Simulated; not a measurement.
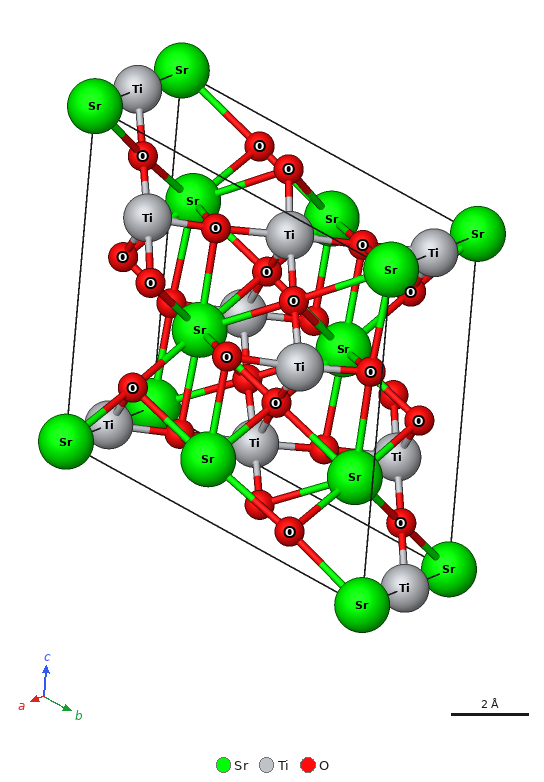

The starting structure (ball-and-stick view of the cell of the calculation, seen slightly off an axis).

SrTiO3: geometry relaxation (part 1 of 3)

System: SrTiO3 (35 atoms in the cell).
Method: DFT PBE, scalar-relativistic, plane waves, PAW, no spin polarisation.

The structure derives from a Materials Project entry. It belongs to a series of runs on one base structure; here: the perfect supercell shaken and relaxed.

## The program's output
```
Engine: dft, aarch64-unknown-linux-gnu
Pseudopotentials: kind: paw
Pseudopotential: Sr, paw, valence charge 10, recommended cutoff 420 eV (normal), Sr.paw
Pseudopotential: Ti, paw, valence charge 12, recommended cutoff 420 eV (normal), Ti.paw
Pseudopotential: O, paw, valence charge 6, recommended cutoff 420 eV (normal), O.paw
Functional definition: PBE
  parameter kappa = 0.804
  parameter beta = 0.06672455060314922
  exchange = pbe_x(kappa = kappa, mu = beta*pi^2/3)
  correlation = pbe_c(beta = beta)
Crystal: 35 atoms, lattice volume = 426.980 Å³
Basis set: ecut = 420 eV, 8365 PW (Γ), exchange–correlation on 96×120×120 points (8 copies of the dense FFT grid, shifted against one another)
Bands: 175, of which v1, the nominal top of the filled ones, is band 140 counted from 1 (139 counted from 0)
Symmetry: 1 space group operations
Space group: P1 (ITA 1), of the structure as read, at distance tolerance 7.5e-5 Å
k-points: 14 of 27 (time reversal used)
Non-local potential: Sr, projectors of the file, l = 0: 3, l = 1: 2, l = 2: 2
Non-local potential: Ti, projectors of the file, l = 0: 3, l = 1: 2, l = 2: 3, l = 3: 1
Non-local potential: O, projectors of the file, l = 0: 2, l = 1: 2, l = 2: 1
PAW form: soft (Blöchl's): semilocal exchange-correlation on the pseudo side does not see the compensation charge
PAW one-centre angular grid: Sr, 110 points (default); XC on 64 Gauss nodes
PAW one-centre angular grid: Ti, 590 points (default); XC on 64 Gauss nodes
PAW one-centre angular grid: O, 110 points (default); XC on 64 Gauss nodes
Initial density: superposition of atomic densities (neutral atoms: chi_scale 0, normalization atom), corrected by the library's trained network
Initial wavefunctions: pseudopotential atomic-orbital guess
Functional: x = pbe(κ = 0.804, μ = 0.2195149727645171), c = pbe(β = 0.06672455060314922)
SCF iter   1: F=—  HF=-54280.618626 eV  |F-HF|=—  |Δ(HF+E_count)|=         —  Δρ=1.96e-3  dr2=9.93e-3  ethr=1.77e-3  ⟨swp⟩=7.1  Hψ=11016  notcnv=0  defer=57
preconditioner: auto → Resta (q_TF=auto, 2.543 Å⁻¹)  ε∞=5.7  [insulator: Δε(μ)=1.785 eV  Ē_g=11.992 eV  σ=0.020 eV  W_gap=1.00  n_scr=108 (ndim 8)  ℏωp=26.0 eV  f_vac=0.001  D(μ)=0.00/eV (n_scr^D=0)  ε∞_Penn≈5.7]
SCF iter   2: F=—  HF=-54280.621136 eV  |F-HF|=—  |Δ(HF+E_count)|=   2.51e-3  Δρ=9.13e-4  dr2=1.74e-3  ethr=3.55e-6  ⟨swp⟩=3.0  Hψ=4547  notcnv=0  defer=401
SCF iter   3: F=—  HF=-54280.622085 eV  |F-HF|=—  |Δ(HF+E_count)|=   9.50e-4  Δρ=1.80e-4  dr2=1.53e-4  ethr=6.21e-7  ⟨swp⟩=2.0  Hψ=2856  notcnv=0  defer=401
iter 4 did not close the SCF: its close was put off for the readings that it lacked (scf_convergence_deferred on its scf_iter line)
SCF iter   4: F=-54280.622082 eV  HF=-54280.622093 eV  |F-HF|=1.04e-5  |Δ(HF+E_count)|=   7.45e-6  Δρ=4.66e-5  dr2=1.68e-5  ethr=5.45e-8  ⟨swp⟩=2.0  Hψ=2863  notcnv=0  defer=401
iter 5 did not close the SCF: its close was put off for the readings that it lacked (scf_convergence_deferred on its scf_iter line)
SCF iter   5: F=-54280.622091 eV  HF=-54280.622092 eV  |F-HF|=8.67e-7  |Δ(HF+E_count)|=   1.01e-6  Δρ=2.20e-5  dr2=1.77e-6  ethr=5.98e-9  ⟨swp⟩=2.1  Hψ=3134  notcnv=0  defer=401
SCF iter   6: F=-54280.622092 eV  HF=-54280.622092 eV  |F-HF|=2.22e-9  |Δ(HF+E_count)|=   1.00e-7  Δρ=3.43e-6  dr2=4.30e-8  ethr=6.34e-10  ⟨swp⟩=11.6  Hψ=12092  notcnv=0
SCF 1 converged in 6 iterations: F = -54280.622092 eV  dr2 = 4.30e-8
  greatest PAW one-centre occupation: 0.999 electrons in one spin orbital (limit 2), on the Ti atom at site 9 (counted from 0), in its partial waves of l = 0
relax step   1: F+E_penalty+E_count = -54280.62209162 eV  Δ(F+E_penalty+E_count) = +0.000e0 eV  max|allowed force component| = 1.641e0 eV/Å  Δτ_max = 0.0000 Å  (6 SCF iters, dr2 threshold 2.25e-5 eV, accepted)
Initial density: handed on by an earlier stage of this run
Initial wavefunctions: those handed on with the density
iter 1 solved again at ethr=4.23e-4 eV; its pass at ethr=3.10e-3 eV (dr2=1.18e0 eV) is discarded
SCF iter   1: F=—  HF=-54281.460285 eV  |F-HF|=—  |Δ(HF+E_count)|=         —  Δρ=1.25e-2  dr2=1.18e0  ethr=4.23e-4  ⟨swp⟩=1.1  Hψ=9075  notcnv=0  defer=405
preconditioner: auto → Resta (q_TF=auto, 2.543 Å⁻¹)  ε∞=5.7  [insulator: Δε(μ)=1.805 eV  Ē_g=12.048 eV  σ=0.020 eV  W_gap=1.00  n_scr=108 (ndim 8)  ℏωp=26.0 eV  f_vac=0.001  D(μ)=0.00/eV (n_scr^D=0)  ε∞_Penn≈5.7]
SCF iter   2: F=—  HF=-54281.241135 eV  |F-HF|=—  |Δ(HF+E_count)|=   2.19e-1  Δρ=6.03e-3  dr2=3.37e-1  ethr=4.22e-4  ⟨swp⟩=2.9  Hψ=3325  notcnv=0  defer=405
SCF iter   3: F=—  HF=-54281.152413 eV  |F-HF|=—  |Δ(HF+E_count)|=   8.87e-2  Δρ=1.23e-3  dr2=1.38e-2  ethr=1.20e-4  ⟨swp⟩=3.6  Hψ=3405  notcnv=0  defer=405
SCF iter   4: F=—  HF=-54281.149645 eV  |F-HF|=—  |Δ(HF+E_count)|=   2.77e-3  Δρ=4.99e-4  dr2=9.32e-4  ethr=4.94e-6  ⟨swp⟩=2.1  Hψ=4119  notcnv=0  defer=410
SCF iter   5: F=—  HF=-54281.149727 eV  |F-HF|=—  |Δ(HF+E_count)|=   8.15e-5  Δρ=1.17e-4  dr2=6.12e-5  ethr=3.33e-7  ⟨swp⟩=2.0  Hψ=3509  notcnv=0  defer=410
SCF iter   6: F=-54281.149748 eV  HF=-54281.149751 eV  |F-HF|=3.11e-6  |Δ(HF+E_count)|=   2.46e-5  Δρ=5.15e-5  dr2=8.30e-6  ethr=2.18e-8  ⟨swp⟩=14.0  Hψ=12876  notcnv=0
SCF 2 converged in 6 iterations: F = -54281.149748 eV  dr2 = 8.30e-6
relax step   2: F+E_penalty+E_count = -54281.14974829 eV  Δ(F+E_penalty+E_count) = -5.277e-1 eV  max|allowed force component| = 7.166e-1 eV/Å  Δτ_max = 0.1951 Å  (6 SCF iters, dr2 threshold 1.00e-4 eV, accepted)
iter 1 solved again at ethr=4.26e-4 eV; its pass at ethr=3.10e-3 eV (dr2=1.19e0 eV) is discarded
SCF iter   1: F=—  HF=-54281.763942 eV  |F-HF|=—  |Δ(HF+E_count)|=         —  Δρ=1.49e-2  dr2=1.21e0  ethr=4.26e-4  ⟨swp⟩=1.6  Hψ=9139  notcnv=0  defer=406
preconditioner: auto → Resta (q_TF=auto, 2.543 Å⁻¹)  ε∞=5.6  [insulator: Δε(μ)=2.238 eV  Ē_g=12.114 eV  σ=0.020 eV  W_gap=1.00  n_scr=108 (ndim 8)  ℏωp=26.0 eV  f_vac=0.000  D(μ)=0.00/eV (n_scr^D=0)  ε∞_Penn≈5.6]
SCF iter   2: F=—  HF=-54281.542596 eV  |F-HF|=—  |Δ(HF+E_count)|=   2.21e-1  Δρ=8.06e-3  dr2=3.89e-1  ethr=4.26e-4  ⟨swp⟩=2.7  Hψ=2560  notcnv=0  defer=406
SCF iter   3: F=—  HF=-54281.441805 eV  |F-HF|=—  |Δ(HF+E_count)|=   1.01e-1  Δρ=1.40e-3  dr2=1.17e-2  ethr=1.39e-4  ⟨swp⟩=2.9  Hψ=3343  notcnv=0  defer=406
SCF iter   4: F=—  HF=-54281.440196 eV  |F-HF|=—  |Δ(HF+E_count)|=   1.61e-3  Δρ=5.15e-4  dr2=1.10e-3  ethr=4.19e-6  ⟨swp⟩=2.0  Hψ=3982  notcnv=0  defer=406
SCF iter   5: F=—  HF=-54281.440269 eV  |F-HF|=—  |Δ(HF+E_count)|=   7.38e-5  Δρ=1.18e-4  dr2=7.47e-5  ethr=3.93e-7  ⟨swp⟩=2.0  Hψ=3514  notcnv=0  defer=406
SCF iter   6: F=-54281.440292 eV  HF=-54281.440293 eV  |F-HF|=1.13e-6  |Δ(HF+E_count)|=   2.33e-5  Δρ=4.50e-5  dr2=6.86e-6  ethr=1.15e-8  ⟨swp⟩=14.9  Hψ=12822  notcnv=0
SCF 3 converged in 6 iterations: F = -54281.440292 eV  dr2 = 6.86e-6
  greatest PAW one-centre occupation: 0.999 electrons in one spin orbital (limit 2), on the Ti atom at site 12 (counted from 0), in its partial waves of l = 0
relax step   3: F+E_penalty+E_count = -54281.44029152 eV  Δ(F+E_penalty+E_count) = -2.905e-1 eV  max|allowed force component| = 1.813e-1 eV/Å  Δτ_max = 0.1636 Å  (6 SCF iters, dr2 threshold 3.21e-5 eV, accepted)
SCF iter   1: F=—  HF=-54281.481814 eV  |F-HF|=—  |Δ(HF+E_count)|=         —  Δρ=3.66e-3  dr2=5.74e-2  ethr=1.76e-4  ⟨swp⟩=4.0  Hψ=5437  notcnv=0  defer=403
preconditioner: auto → Resta (q_TF=auto, 2.543 Å⁻¹)  ε∞=5.6  [insulator: Δε(μ)=2.239 eV  Ē_g=12.164 eV  σ=0.020 eV  W_gap=1.00  n_scr=108 (ndim 8)  ℏωp=26.0 eV  f_vac=0.000  D(μ)=0.00/eV (n_scr^D=0)  ε∞_Penn≈5.6]
SCF iter   2: F=—  HF=-54281.471184 eV  |F-HF|=—  |Δ(HF+E_count)|=   1.06e-2  Δρ=1.93e-3  dr2=1.72e-2  ethr=2.05e-5  ⟨swp⟩=2.0  Hψ=2915  notcnv=0  defer=403
SCF iter   3: F=—  HF=-54281.467000 eV  |F-HF|=—  |Δ(HF+E_count)|=   4.18e-3  Δρ=2.32e-4  dr2=2.89e-4  ethr=6.15e-6  ⟨swp⟩=2.0  Hψ=3016  notcnv=0  defer=403
SCF iter   4: F=—  HF=-54281.466101 eV  |F-HF|=—  |Δ(HF+E_count)|=   8.99e-4  Δρ=1.10e-4  dr2=3.61e-5  ethr=1.03e-7  ⟨swp⟩=2.0  Hψ=3514  notcnv=0  defer=403
SCF iter   5: F=—  HF=-54281.466100 eV  |F-HF|=—  |Δ(HF+E_count)|=   1.08e-6  Δρ=2.45e-5  dr2=3.10e-6  ethr=1.29e-8  ⟨swp⟩=2.0  Hψ=3567  notcnv=0  defer=403
SCF iter   6: F=-54281.466101 eV  HF=-54281.466101 eV  |F-HF|=5.33e-8  |Δ(HF+E_count)|=   7.56e-7  Δρ=6.57e-6  dr2=2.53e-7  ethr=7.51e-10  ⟨swp⟩=14.3  Hψ=11094  notcnv=0
SCF 4 converged in 6 iterations: F = -54281.466101 eV  dr2 = 2.53e-7
  greatest PAW one-centre occupation: 0.999 electrons in one spin orbital (limit 2), on the Ti atom at site 10 (counted from 0), in its partial waves of l = 0
relax step   4: F+E_penalty+E_count = -54281.46610087 eV  Δ(F+E_penalty+E_count) = -2.581e-2 eV  max|allowed force component| = 7.861e-3 eV/Å  Δτ_max = 0.0329 Å  (6 SCF iters, dr2 threshold 2.10e-6 eV, accepted)
iter 1 solved again at ethr=9.02e-11 eV; its pass at ethr=3.10e-3 eV (dr2=2.52e-7 eV) is discarded
SCF iter   1: F=—  HF=-54281.466101 eV  |F-HF|=—  |Δ(HF+E_count)|=         —  Δρ=6.56e-6  dr2=2.52e-7  ethr=9.02e-11  ⟨swp⟩=1.0  Hψ=5768  notcnv=0
preconditioner: auto → Resta (q_TF=auto, 2.543 Å⁻¹)  ε∞=5.6  [insulator: Δε(μ)=2.200 eV  Ē_g=12.126 eV  σ=0.020 eV  W_gap=1.00  n_scr=108 (ndim 8)  ℏωp=26.0 eV  f_vac=0.000  D(μ)=0.00/eV (n_scr^D=0)  ε∞_Penn≈5.6]
iter 2 did not close the SCF: its close was put off for the readings that it lacked (scf_convergence_deferred on its scf_iter line)
SCF iter   2: F=-54281.466101 eV  HF=-54281.466101 eV  |F-HF|=4.65e-9  |Δ(HF+E_count)|=   2.48e-7  Δρ=3.54e-6  dr2=9.21e-8  ethr=9.00e-11  ⟨swp⟩=2.1  Hψ=3151  notcnv=0
iter 3 did not close the SCF: its close was put off for the readings that it lacked (scf_convergence_deferred on its scf_iter line)
SCF iter   3: F=-54281.466101 eV  HF=-54281.466101 eV  |F-HF|=1.04e-9  |Δ(HF+E_count)|=   3.60e-8  Δρ=1.07e-6  dr2=8.23e-9  ethr=3.29e-11  ⟨swp⟩=2.0  Hψ=3426  notcnv=0
iter 4 did not close the SCF: its close was put off for the readings that it lacked (scf_convergence_deferred on its scf_iter line)
SCF iter   4: F=-54281.466101 eV  HF=-54281.466101 eV  |F-HF|=1.46e-11  |Δ(HF+E_count)|=   3.78e-9  Δρ=2.64e-7  dr2=3.00e-10  ethr=2.94e-12  ⟨swp⟩=2.0  Hψ=3502  notcnv=0
iter 5 did not close the SCF: its close was put off for the readings that it lacked (scf_convergence_deferred on its scf_iter line)
SCF iter   5: F=-54281.466101 eV  HF=-54281.466101 eV  |F-HF|=1.46e-11  |Δ(HF+E_count)|=  6.55e-11  Δρ=6.64e-8  dr2=1.49e-11  ethr=1.00e-12  ⟨swp⟩=1.0  Hψ=2047  notcnv=0
SCF iter   6: F=-54281.466101 eV  HF=-54281.466101 eV  |F-HF|=7.28e-12  |Δ(HF+E_count)|=  1.46e-11  Δρ=2.66e-8  dr2=2.25e-12  ethr=1.00e-12  ⟨swp⟩=1.0  Hψ=4553  notcnv=0
SCF 5 converged in 6 iterations: F = -54281.466101 eV  dr2 = 2.25e-12
relax step   5: F+E_penalty+E_count = -54281.46610099 eV  Δ(F+E_penalty+E_count) = -1.183e-7 eV  max|allowed force component| = 7.825e-3 eV/Å  Δτ_max = 0.0000 Å  (6 SCF iters, accepted)
```

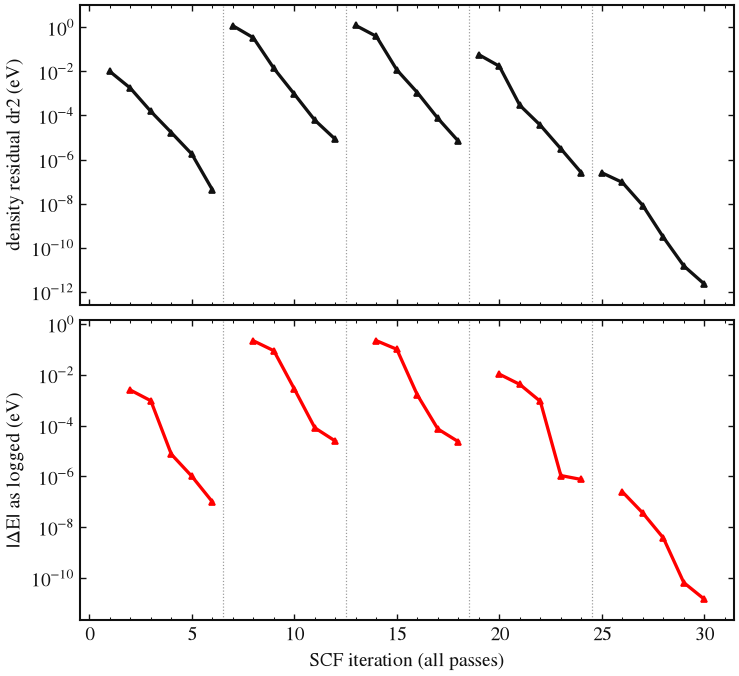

Convergence of the self-consistent field: density residual dr2 and size of the energy change against the SCF iteration. The dotted lines part the SCF passes of the relaxation: geometry steps, rejected trials and re-solves on a re-selected basis. The 5 passes take 6 iterations each, 30 in all.

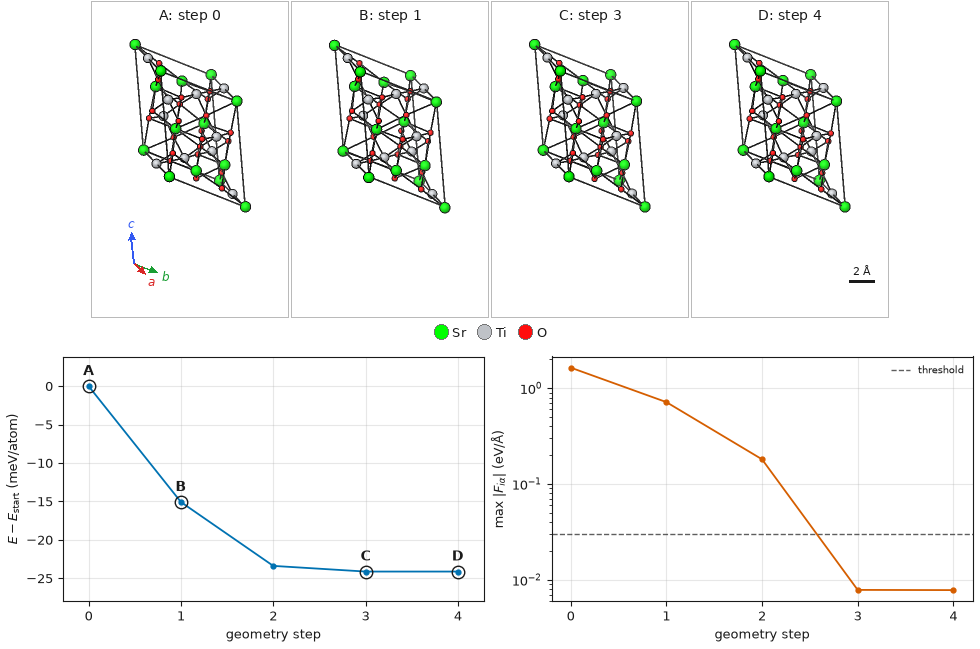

Frames of the relaxation (ball-and-stick view of the cell of the calculation, seen slightly off an axis) above the curves, on which the letters mark them (the first geometry is step 0 here and step 1 in the log).

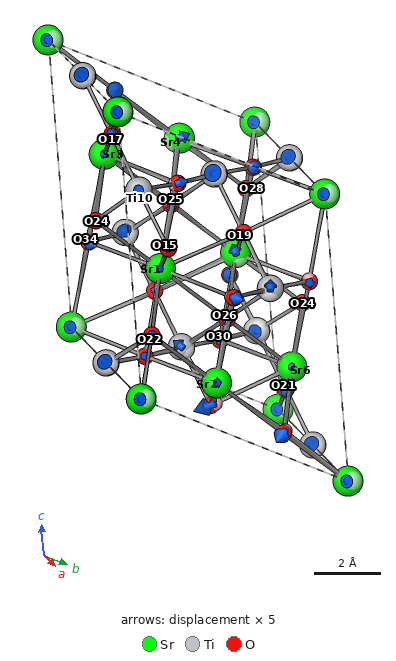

Start (faint) and end (solid) with the displacements as blue arrows, magnified 5 times (ball-and-stick view of the cell of the calculation, seen slightly off an axis). Over 4 geometry steps the energy falls by 24.1 meV per atom. Largest force component: 1.6 eV/Å at the start, 0.0078 eV/Å at the end. The largest moves, 0.16 Å, are those of Ti11 and O18. By element the largest moves are O 0.16 Å, Ti 0.16 Å, Sr 0.10 Å. The cell doesn't change. Among the contacts that change: Sr4–O27 2.876 → 2.691 Å, Sr5–O29 2.861 → 2.694 Å, Sr7–O21 2.713 → 2.876 Å, Sr7–O17 2.847 → 2.691 Å. Among the angles that change: O27–Ti11–O31 97.2° → 85.7°, O27–Ti13–O34 85.0° → 94.5°, Sr4–O27–Ti11 83.0° → 91.7°. The space group (tolerance 0.01 Å) goes from P1 (No. 1) to R3m (No. 160). (Atoms are counted from 1 in the order of the input.)

```
SCF converged after 6 iterations
Free energy (F): -54281.466101 eV
Harris-Foulkes:  -54281.466101 eV  (|F-HF|=7.28e-12)
Internal energy: -54281.466101 eV  (E = F + TS)
E sigma→0 (E₀):  -54281.466101 eV
Fermi energy:    10.668347 eV
--- Per-component energies (eV) ---
  E_band       = -1524.675302
  E_kinetic    = 7325.847855
  E_local      = -16953.301375  (includes V_loc(G=0)·N_el)
  E_nonlocal   = 2436.647496
  E_hartree    = 5933.849783
  E_xc         = -3472.572261
  E_vxc        = -4001.963417  (∫ρ·V_xc dr)
  E_paw        = -29495.379976  (= ΣΔE_a)
  E_vpaw       = -2199.656796  (= ΣTr[D̂ρ^β])
  E_aug_tail   = 0.051280  (compensation charges beyond the density's cutoff)
  E_ewald      = -20056.608903
  E_smearing   = -0.000000  (= −TS)
  E_closure    = 0.000000  (closes the sum)
  Σ components = -54281.466101   (vs F -54281.466101, Δ=0.00e0)
```

The PBE relaxation behind this (35 atoms in its input) took 2.2 min of wall time on 8 threads of Arm Neoverse V1, with a peak memory of 3.2 GiB. Launch command: `dft run input.yaml --threads 8 --pin off --max-ram 16384MiB --backend cpu --events-out ev --progress --plain --runs-dir out`. The host was shared, and the program was a development build.
